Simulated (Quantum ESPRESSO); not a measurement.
# Magnetic state of MnAs from several starts

Wanted: the moments of MnAs and the energy of each order that was tried.

Calculated with Quantum ESPRESSO 7.5; LDA; plane waves with GBRV 1.5 LDA potentials, no spin-orbit coupling.

The database entry behind the starting cell differs from later determinations by our own check (0.1 to 0.3 % short, probably kX units), so it need not match the best structure at ambient conditions.

## (1) The structure

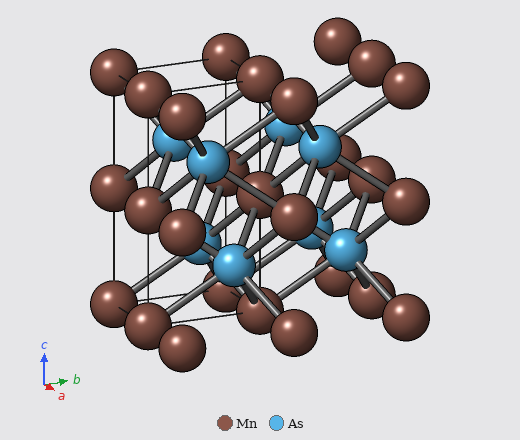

Start, viewed slightly off an axis; manganese brown, arsenic blue. 2×2×1 cells are drawn. Bonds to atoms that aren't drawn are left out. Some periodic images of atoms are drawn too.

The cell comes from the Crystallography Open Database.

## (2) Run 1, typed as ferro ++

The signs are those of the starting moments on the seeded atoms, the atoms that are given a moment.

ASE passes magmoms on as starting_magnetization. pw.x reads values of 1 or more as Bohr magnetons; where all are smaller, it reads them as fractions of the valence charge.

Contents of pw.py:

```python
from ase import Atoms
from ase.calculators.espresso import Espresso, EspressoProfile

atoms = Atoms(['Mn', 'Mn', 'As', 'As'],
    cell=[[3.71, 0.0, 0.0],
         [-1.855, 3.21295425, 0.0],
         [0.0, 0.0, 5.691]],
    scaled_positions=[[0.0, 0.0, 0.0],
         [0.0, 0.0, 0.5],
         [0.33333333, 0.66666667, 0.25],
         [0.66666667, 0.33333333, 0.75]],
    pbc=True,
    magmoms=[3.5, 3.5, 0.0, 0.0])
input_data = {
    'control': {'calculation': 'scf', 'prefix': 'pwscf', 'outdir': './tmp', 'disk_io': 'nowf', 'tprnfor': True, 'tstress': True},
    'system': {'ecutwfc': 40.0, 'ecutrho': 280.0, 'nbnd': 32, 'occupations': 'smearing', 'smearing': 'fd', 'degauss': 0.00999582, 'nspin': 2},
    'electrons': {'conv_thr': 8e-09, 'electron_maxstep': 150, 'mixing_beta': 0.3},
}
atoms.calc = Espresso(
    profile=EspressoProfile(command='mpirun -n 2 pw.x -nk 2', pseudo_dir='pseudo'),
    pseudopotentials={'Mn': 'mn_lda_v1.5.uspp.F.UPF', 'As': 'as_lda_v1.uspp.F.UPF'},
    input_data=input_data,
    kpts=(8, 8, 8),
    koffset=(0, 0, 0))
atoms.get_potential_energy()
energy = atoms.calc.results['free_energy']
print(f'free energy: {energy:.6f} eV')
print('site moments (muB):', atoms.get_magnetic_moments().round(3))
```

The run is started by

```bash
$ OMP_NUM_THREADS=1 python3 pw.py > pw.log
```

The program printed:

```text
free energy: -6830.244311 eV
site moments (muB): [ 2.924  2.924 -0.105 -0.105]

--- espresso.pwo ---
Program PWSCF v.7.5 starts

Warning: card &CELL ignored
Warning: card &FCP ignored
Warning: card &RISM ignored

     Message from routine setup:
     using ibrav=0 with symmetry is DISCOURAGED, use correct ibrav instead

     K-points division:     npool     =       2
     Subspace diagonalization in iterative solution of the eigenvalue problem:

     G-vector sticks info
     --------------------
     sticks:   dense  smooth     PW     G-vecs:    dense   smooth      PW
     Sum         955     547    163                36183    15685    2621

     Using Slab Decomposition

     bravais-lattice index     =            0
     lattice parameter (alat)  =       7.0109  a.u.
     unit-cell volume          =     457.7872 (a.u.)^3
     number of atoms/cell      =            4
     number of atomic types    =            2
     number of electrons       =        40.00
     number of Kohn-Sham states=           32
     kinetic-energy cutoff     =      40.0000  Ry
     charge density cutoff     =     280.0000  Ry
     scf convergence threshold =      8.0E-09
     mixing beta               =       0.3000
     number of iterations used =            8  plain     mixing
     Exchange-correlation= SLA  PZ   NOGX NOGC
                           (   1   1   0   0   0   0   0)

     celldm(1)=   7.010884  celldm(2)=   0.000000  celldm(3)=   0.000000
     celldm(4)=   0.000000  celldm(5)=   0.000000  celldm(6)=   0.000000

     crystal axes: (cart. coord. in units of alat)
               a(1) = (   1.000000   0.000000   0.000000 )
               a(2) = (  -0.500000   0.866025   0.000000 )
               a(3) = (   0.000000   0.000000   1.533962 )

     reciprocal axes: (cart. coord. in units 2 pi/alat)
               b(1) = (  1.000000  0.577350 -0.000000 )
               b(2) = (  0.000000  1.154701  0.000000 )
               b(3) = (  0.000000 -0.000000  0.651907 )

     PseudoPot. # 1 for Mn read from file:
     mn_lda_v1.5.uspp.F.UPF
     Pseudo is Ultrasoft + core correction, Zval = 15.0
     Generated by new atomic code, or converted to UPF format
     Using radial grid of  859 points,  6 beta functions with:
                l(1) =   0
                l(2) =   0
                l(3) =   1
                l(4) =   1
                l(5) =   2
                l(6) =   2
     Q(r) pseudized with  8 coefficients,  rinner =    0.950   0.950   0.950
                                                       0.950   0.950

     PseudoPot. # 2 for As read from file:
     as_lda_v1.uspp.F.UPF
     Pseudo is Ultrasoft + core correction, Zval =  5.0
     Generated by new atomic code, or converted to UPF format
     Using radial grid of  875 points,  6 beta functions with:
                l(1) =   0
                l(2) =   0
                l(3) =   1
                l(4) =   1
                l(5) =   2
                l(6) =   2
     Q(r) pseudized with  8 coefficients,  rinner =    1.300   1.300   1.300
                                                       1.300   1.300

     atomic species   valence    mass     pseudopotential
     Mn               15.00    54.93804     Mn( 1.00)
     As                5.00    74.92159     As( 1.00)

     Starting magnetic structure
     atomic species   magnetization
     Mn              0.233
     As              0.000

     24 Sym. Ops., with inversion, found (12 have fractional translation)

   Cartesian axes

     site n.     atom                  positions (alat units)
         1        Mn     tau(   1) = (   0.0000000   0.0000000   0.0000000  )
         2        Mn     tau(   2) = (   0.0000000   0.0000000   0.7669811  )
         3        As     tau(   3) = (  -0.0000000   0.5773503   0.3834906  )
         4        As     tau(   4) = (   0.5000000   0.2886751   1.1504717  )

     number of k points=    50  Fermi-Dirac smearing, width (Ry)=  0.0100
                       cart. coord. in units 2pi/alat
        k(    1) = (   0.0000000   0.0000000   0.0000000), wk =   0.0019531
        k(    2) = (   0.0000000   0.0000000   0.0814883), wk =   0.0039062
        k(    3) = (   0.0000000   0.0000000   0.1629766), wk =   0.0039062
        k(    4) = (   0.0000000   0.0000000   0.2444649), wk =   0.0039062
        k(    5) = (   0.0000000   0.0000000  -0.3259533), wk =   0.0019531
        [... 45 further k-points ...]

     Dense  grid:    36183 G-vectors     FFT dimensions: (  40,  40,  60)

     Smooth grid:    15685 G-vectors     FFT dimensions: (  30,  30,  48)

     Check: negative core charge=   -0.000025
     Generating pointlists ...
     new r_m :   0.2859 (alat units)  2.0045 (a.u.) for type    1
     new r_m :   0.2859 (alat units)  2.0045 (a.u.) for type    2

     Initial potential from superposition of free atoms

     starting charge      38.9995, renormalised to      40.0000
     Starting wfcs are   34 randomized atomic wfcs

     Self-consistent Calculation

     iteration #  1     ecut=    40.00 Ry     beta= 0.30
     Davidson diagonalization with overlap
     ethr =  1.00E-02,  avg # of iterations =  4.2

     total energy              =    -501.18897568 Ry
     estimated scf accuracy    <       2.75885953 Ry

     total magnetization       =     5.74 Bohr mag/cell
     absolute magnetization    =     5.94 Bohr mag/cell

     iteration #  2     ecut=    40.00 Ry     beta= 0.30
     Davidson diagonalization with overlap
     ethr =  6.90E-03,  avg # of iterations =  2.2

     total energy              =    -501.66225065 Ry
     estimated scf accuracy    <       2.58733791 Ry

     total magnetization       =     4.67 Bohr mag/cell
     absolute magnetization    =     5.32 Bohr mag/cell

     iteration #  3     ecut=    40.00 Ry     beta= 0.30
     Davidson diagonalization with overlap
     ethr =  6.47E-03,  avg # of iterations =  1.1

     total energy              =    -502.00221972 Ry
     estimated scf accuracy    <       0.04955288 Ry

     total magnetization       =     5.91 Bohr mag/cell
     absolute magnetization    =     6.40 Bohr mag/cell

     [... further iterations left out ...]

     iteration #  8     ecut=    40.00 Ry     beta= 0.30
     Davidson diagonalization with overlap
     ethr =  7.47E-09,  avg # of iterations =  5.5

     total energy              =    -502.01374107 Ry
     estimated scf accuracy    <       0.00000089 Ry

     total magnetization       =     5.86 Bohr mag/cell
     absolute magnetization    =     6.47 Bohr mag/cell

     iteration #  9     ecut=    40.00 Ry     beta= 0.30
     Davidson diagonalization with overlap
     ethr =  2.21E-09,  avg # of iterations =  1.7

     total energy              =    -502.01374126 Ry
     estimated scf accuracy    <       0.00000005 Ry

     total magnetization       =     5.86 Bohr mag/cell
     absolute magnetization    =     6.47 Bohr mag/cell

     iteration # 10     ecut=    40.00 Ry     beta= 0.30
     Davidson diagonalization with overlap
     ethr =  1.34E-10,  avg # of iterations =  4.7

     total energy              =    -502.01374132 Ry
     estimated scf accuracy    <       0.00000003 Ry

     total magnetization       =     5.86 Bohr mag/cell
     absolute magnetization    =     6.47 Bohr mag/cell

     iteration # 11     ecut=    40.00 Ry     beta= 0.30
     Davidson diagonalization with overlap
     ethr =  7.31E-11,  avg # of iterations =  1.5

     Magnetic moment per site  (integrated on atomic sphere of radius R)
     atom   1 (R=0.286)  charge= 13.3817  magn=  2.9238
     atom   2 (R=0.286)  charge= 13.3817  magn=  2.9238
     atom   3 (R=0.286)  charge=  2.9959  magn= -0.1048
     atom   4 (R=0.286)  charge=  2.9959  magn= -0.1048

     End of self-consistent calculation

     Number of k-points >= 100: set verbosity='high' to print the bands.

     the Fermi energy is    10.7906 ev

!    total energy              =    -502.01374133 Ry
     estimated scf accuracy    <          4.2E-09 Ry
     smearing contrib. (-TS)   =      -0.01353933 Ry
     internal energy E=F+TS    =    -502.00020200 Ry

     The total energy is F=E-TS. E is the sum of the following terms:
     one-electron contribution =    -274.37348930 Ry
     hartree contribution      =     152.63618088 Ry
     xc contribution           =    -114.77753163 Ry
     ewald contribution        =    -265.48536195 Ry

     total magnetization       =     5.86 Bohr mag/cell
     absolute magnetization    =     6.47 Bohr mag/cell

     convergence has been achieved in  11 iterations

     Forces acting on atoms (cartesian axes, Ry/au):

     atom    1 type  1   force =     0.00000000    0.00000000    0.00000000
     atom    2 type  1   force =     0.00000000    0.00000000    0.00000000
     atom    3 type  2   force =     0.00000000    0.00000000    0.00000000
     atom    4 type  2   force =    -0.00000000   -0.00000000    0.00000000

     Total force =     0.000000     Total SCF correction =     0.000000

     Computing stress (Cartesian axis) and pressure

          total   stress  (Ry/bohr**3)                   (kbar)     P=     -136.28
  -0.00086723   0.00000000   0.00000000         -127.57        0.00        0.00
   0.00000000  -0.00086723   0.00000000            0.00     -127.57        0.00
   0.00000000   0.00000000  -0.00104487            0.00        0.00     -153.71

=------------------------------------------------------------------------------=
   JOB DONE.
=------------------------------------------------------------------------------=
```

Elapsed: 70 s, on 2 MPI ranks of Arm Neoverse V1, shared host; peak memory 0.39 GiB; 2.3 min of CPU time.

Spin moment in the atom's sphere by atom:

| atom | spin moment in the atom's sphere (μB) |
| --- | --- |
| Mn1 | 2.92 |
| Mn2 | 2.92 |
| As3 | -0.10 |
| As4 | -0.10 |

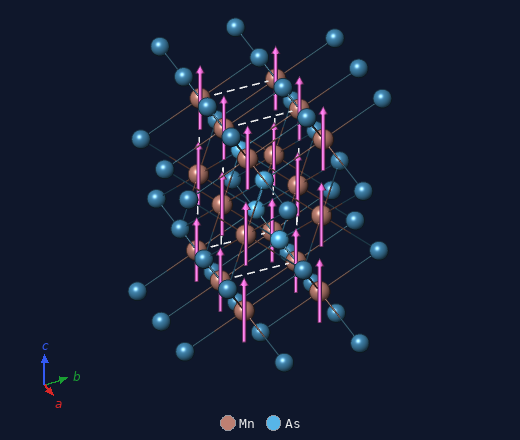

Spin moment in the atom's sphere as arrows, the longest 2.92 μB. Up and down stand for the sign. Arrows give size and sign along the axis of quantisation, drawn up and down the page. 2×1×1 cells are drawn. Some periodic images of atoms are drawn too.

Numbers from this step:

- smearing term TS: 0.1842 eV
- pressure: -13.63 GPa
- magnetization: 5.856 μB
- absolute magnetization: 6.47 μB
- final state: ferromagnetic

## (3) Run 2 (antiferro +−)

Edit pw.py of step 2 so:

```diff
@@ -12,6 +12,6 @@
     pbc=True,
-    magmoms=[3.5, 3.5, 0.0, 0.0])
+    magmoms=[3.5, -3.5, 0.0, 0.0])
 input_data = {
     'control': {'calculation': 'scf', 'prefix': 'pwscf', 'outdir': './tmp', 'disk_io': 'nowf', 'tprnfor': True, 'tstress': True},
-    'system': {'ecutwfc': 40.0, 'ecutrho': 280.0, 'nbnd': 32, 'occupations': 'smearing', 'smearing': 'fd', 'degauss': 0.00999582, 'nspin': 2},
+    'system': {'ecutwfc': 40.0, 'ecutrho': 280.0, 'nbnd': 28, 'occupations': 'smearing', 'smearing': 'fd', 'degauss': 0.00999582, 'nspin': 2},
     'electrons': {'conv_thr': 8e-09, 'electron_maxstep': 150, 'mixing_beta': 0.3},
```

The run is started by

```bash
$ OMP_NUM_THREADS=1 python3 pw.py > pw.log
```

The program printed:

```text
[banner, memory and clock lines left out]
free energy: -6830.142449 eV
site moments (muB): [ 2.775 -2.775  0.     0.   ]

--- espresso.pwo ---
Program PWSCF v.7.5 starts

Warning: card &CELL ignored
Warning: card &FCP ignored
Warning: card &RISM ignored

     Message from routine setup:
     using ibrav=0 with symmetry is DISCOURAGED, use correct ibrav instead

     bravais-lattice index     =            0
     lattice parameter (alat)  =       7.0109  a.u.
     unit-cell volume          =     457.7872 (a.u.)^3
     number of atoms/cell      =            4
     number of atomic types    =            3
     number of electrons       =        40.00
     number of Kohn-Sham states=           28
     kinetic-energy cutoff     =      40.0000  Ry
     charge density cutoff     =     280.0000  Ry
     scf convergence threshold =      8.0E-09
     mixing beta               =       0.3000
     number of iterations used =            8  plain     mixing
     Exchange-correlation= SLA  PZ   NOGX NOGC
                           (   1   1   0   0   0   0   0)

     celldm(1)=   7.010884  celldm(2)=   0.000000  celldm(3)=   0.000000
     celldm(4)=   0.000000  celldm(5)=   0.000000  celldm(6)=   0.000000

     crystal axes: (cart. coord. in units of alat)
               a(1) = (   1.000000   0.000000   0.000000 )
               a(2) = (  -0.500000   0.866025   0.000000 )
               a(3) = (   0.000000   0.000000   1.533962 )

     reciprocal axes: (cart. coord. in units 2 pi/alat)
               b(1) = (  1.000000  0.577350 -0.000000 )
               b(2) = (  0.000000  1.154701  0.000000 )
               b(3) = (  0.000000 -0.000000  0.651907 )

     PseudoPot. # 1 for Mn read from file:
     mn_lda_v1.5.uspp.F.UPF
     Pseudo is Ultrasoft + core correction, Zval = 15.0

     PseudoPot. # 2 for Mn read from file:
     mn_lda_v1.5.uspp.F.UPF
     Pseudo is Ultrasoft + core correction, Zval = 15.0

     PseudoPot. # 3 for As read from file:
     as_lda_v1.uspp.F.UPF
     Pseudo is Ultrasoft + core correction, Zval =  5.0

     atomic species   valence    mass     pseudopotential
     Mn               15.00    54.93804     Mn( 1.00)
     Mn1              15.00    54.93804     Mn( 1.00)
     As                5.00    74.92159     As( 1.00)

     Starting magnetic structure
     atomic species   magnetization
     Mn              0.233
     Mn1            -0.233
     As              0.000

     12 Sym. Ops., with inversion, found

   Cartesian axes

     site n.     atom                  positions (alat units)
         1        Mn     tau(   1) = (   0.0000000   0.0000000   0.0000000  )
         2        Mn1    tau(   2) = (   0.0000000   0.0000000   0.7669811  )
         3        As     tau(   3) = (  -0.0000000   0.5773503   0.3834906  )
         4        As     tau(   4) = (   0.5000000   0.2886751   1.1504717  )

     number of k points=    65  Fermi-Dirac smearing, width (Ry)=  0.0100
                       cart. coord. in units 2pi/alat
        k(    1) = (   0.0000000   0.0000000   0.0000000), wk =   0.0019531
        k(    2) = (   0.0000000   0.0000000   0.0814883), wk =   0.0039062
        k(    3) = (   0.0000000   0.0000000   0.1629766), wk =   0.0039062
        k(    4) = (   0.0000000   0.0000000   0.2444649), wk =   0.0039062
        k(    5) = (   0.0000000   0.0000000  -0.3259533), wk =   0.0019531
        [... 60 further k-points ...]

     Dense  grid:    36183 G-vectors     FFT dimensions: (  40,  40,  60)

     Smooth grid:    15685 G-vectors     FFT dimensions: (  30,  30,  45)

     Check: negative core charge=   -0.000025
     Generating pointlists ...
     new r_m :   0.2859 (alat units)  2.0045 (a.u.) for type    1
     new r_m :   0.2859 (alat units)  2.0045 (a.u.) for type    2
     new r_m :   0.2859 (alat units)  2.0045 (a.u.) for type    3

     Initial potential from superposition of free atoms

     starting charge      38.9995, renormalised to      40.0000
     Starting wfcs are   34 randomized atomic wfcs

     Self-consistent Calculation

     iteration #  1     ecut=    40.00 Ry     beta= 0.30
     Davidson diagonalization with overlap
     ethr =  1.00E-02,  avg # of iterations =  2.6

     total energy              =    -501.29688126 Ry
     estimated scf accuracy    <       2.49742932 Ry

     total magnetization       =    -0.00 Bohr mag/cell
     absolute magnetization    =     5.94 Bohr mag/cell

     iteration #  2     ecut=    40.00 Ry     beta= 0.30
     Davidson diagonalization with overlap
     ethr =  6.24E-03,  avg # of iterations =  2.4

     total energy              =    -501.73508176 Ry
     estimated scf accuracy    <       1.94704160 Ry

     total magnetization       =    -0.00 Bohr mag/cell
     absolute magnetization    =     5.24 Bohr mag/cell

     [... further iterations left out ...]

     iteration # 13     ecut=    40.00 Ry     beta= 0.30
     Davidson diagonalization with overlap
     ethr =  4.68E-10,  avg # of iterations =  3.7

     total energy              =    -502.00625461 Ry
     estimated scf accuracy    <       0.00000006 Ry

     total magnetization       =    -0.00 Bohr mag/cell
     absolute magnetization    =     6.04 Bohr mag/cell

     iteration # 14     ecut=    40.00 Ry     beta= 0.30
     Davidson diagonalization with overlap
     ethr =  1.60E-10,  avg # of iterations =  2.3

     Magnetic moment per site  (integrated on atomic sphere of radius R)
     atom   1 (R=0.286)  charge= 13.3844  magn=  2.7753
     atom   2 (R=0.286)  charge= 13.3844  magn= -2.7754
     atom   3 (R=0.286)  charge=  2.9899  magn=  0.0000
     atom   4 (R=0.286)  charge=  2.9899  magn=  0.0000

     End of self-consistent calculation

     Number of k-points >= 100: set verbosity='high' to print the bands.

     the Fermi energy is    10.6751 ev

!    total energy              =    -502.00625462 Ry
     estimated scf accuracy    <          1.9E-09 Ry
     smearing contrib. (-TS)   =      -0.01702863 Ry
     internal energy E=F+TS    =    -501.98922599 Ry

     The total energy is F=E-TS. E is the sum of the following terms:
     one-electron contribution =    -274.35061337 Ry
     hartree contribution      =     152.57988931 Ry
     xc contribution           =    -114.73313999 Ry
     ewald contribution        =    -265.48536195 Ry

     total magnetization       =    -0.00 Bohr mag/cell
     absolute magnetization    =     6.04 Bohr mag/cell

     convergence has been achieved in  14 iterations

     Forces acting on atoms (cartesian axes, Ry/au):

     atom    1 type  1   force =     0.00000000    0.00000000    0.00000000
     atom    2 type  2   force =    -0.00000000    0.00000000    0.00000000
     atom    3 type  3   force =    -0.00000000    0.00000000   -0.00000441
     atom    4 type  3   force =     0.00000000    0.00000000    0.00000441

     Total force =     0.000006     Total SCF correction =     0.000008
     SCF correction compared to forces is large: reduce conv_thr to get better values

     Computing stress (Cartesian axis) and pressure

          total   stress  (Ry/bohr**3)                   (kbar)     P=     -152.62
  -0.00104080  -0.00000000  -0.00000000         -153.11       -0.00       -0.00
  -0.00000000  -0.00104080  -0.00000000           -0.00     -153.11       -0.00
   0.00000000   0.00000000  -0.00103085            0.00        0.00     -151.64
```

Run time: 91 s. Hardware: 2 MPI ranks; peak memory 0.44 GiB; 3 min of CPU time.

Spin moment in the atom's sphere by atom:

| atom | spin moment in the atom's sphere (μB) |
| --- | --- |
| Mn1 | 2.78 |
| Mn2 | -2.78 |
| As3 | 0.00 |
| As4 | 0.00 |

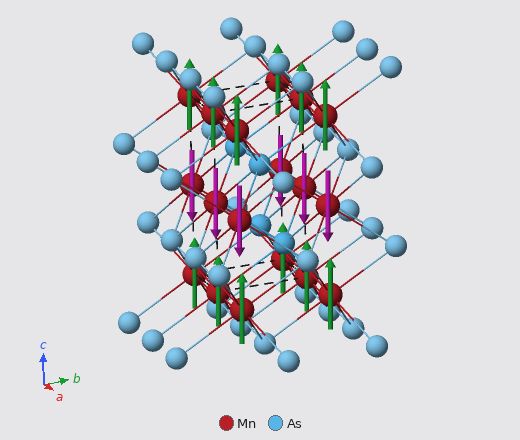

Spin moment in the atom's sphere as arrows, the longest 2.78 μB. Up and down stand for the sign. Arrows give size and sign along the axis of quantisation, drawn up and down the page. The two directions have two colours. 2×1×1 cells are drawn. Some periodic images of atoms are drawn too.

This step gave:

```
smearing term TS       : 0.2317 eV
pressure               : -15.26 GPa
magnetization          : 0 μB
absolute magnetization : 6.041 μB
final state            : antiferromagnetic
```

(Continued in part 2 of 2.)

[Logs and program files are shortened in this print: banners, set-up blocks, solver, clock and traceback lines can be left out without a mark of their own.]

[Logs are printed without paths, hosts, clocks, repeated set-up lines and the standing remarks that a program may print on its own settings, such as how far it seeks lower states.]

[Hosts, paths, dates, database ids (printed as entryN), source tags and the programs' standing remarks are cut or masked in the printed files.]

[Where a cell is said to come from a database of computed structures, the database is the Materials Project.]
